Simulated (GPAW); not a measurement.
# PbI₂: ε₂ on two meshes of k-points

PbI₂, trigonal, space group P3̄m1 (No. 164); a = 4.555 Å and c = 6.977 Å. Two runs with PBE in GPAW differ in the mesh of k-points. The plot shows ε₂ for a field across the optic axis, with Lorentzian lines of 0.30 eV full width. The finer run also keeps more bands (108 against 72), which lie too high to show in the plot.

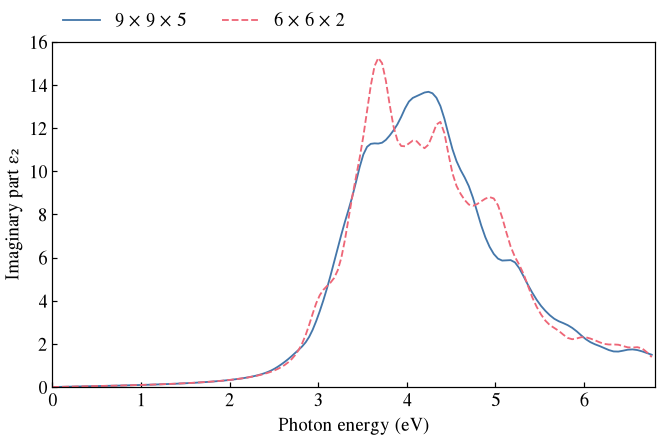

The two curves differ by up to 26 % of the tallest peak. What differs between the meshes belongs to the sampling, not to the crystal: with few points each transition shows as a line of its own.

Unless a measurement is named, the values are calculated.

Wall times in the study that this comes from, which may hold more runs than are used here (GPAW, PBE, PbI2, 3 atoms, cutoff 500 eV), all on 1 thread of Arm Neoverse V1, shared host:

| run | k-mesh | local-field cutoff | wall time |
| --- | --- | --- | --- |
| SCF | 6×6×4 | – | 21 s |
| states at fixed density | 9×9×5 | – | 15 min |
| dielectric function | 9×9×5 | 60 eV | 67 s |
| states at fixed density | 6×6×2 | – | 2.4 min |
| dielectric function | 6×6×2 | 60 eV | 17 s |

Each time is that of one step. Some steps read the files of earlier runs, which need not all be listed here.
